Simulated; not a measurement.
# Relaxation around Tl on the Mg site in MgO

Tl on the Mg site in MgO, a crystal with space group Fm3̄m: neutral, in a supercell of 54 atoms whose total spin moment was set to 1 μB. The atoms were relaxed with r²SCAN.

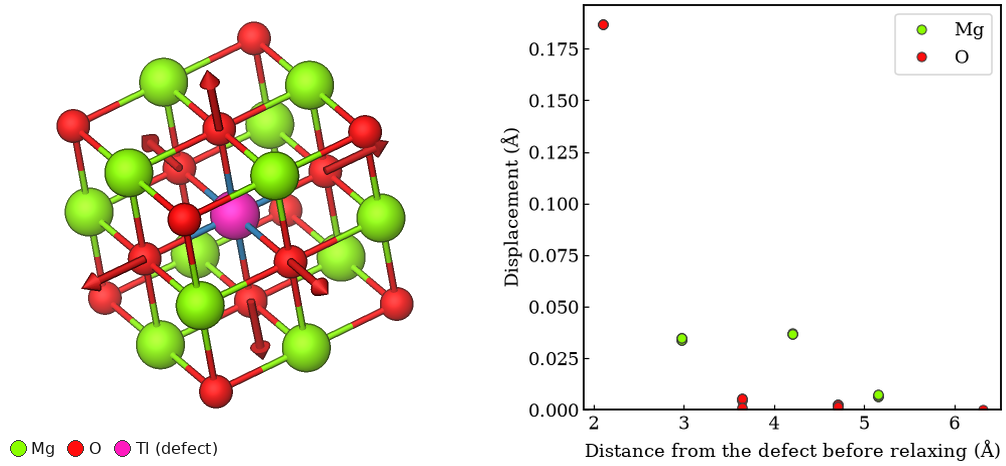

Left: the surroundings of the defect before relaxing, with arrows 8 times as long as the displacements. Right: how far each other atom moves.

The nearest neighbours of the Tl atom are six O. Their distance from it grows from 2.10 to 2.29 Å on average. The largest displacement of another atom is 0.19 Å; beyond 4.5 Å, half the shortest distance between a defect and its periodic image, no atom moves by more than 0.01 Å.

Run time: 2.7 min on 4 threads of Arm Neoverse V1, shared host (relaxation of atoms, r2SCAN, spin-polarised, Mg26TlO27, 54 atoms, k-mesh 1×1×1, cutoff 500 eV).
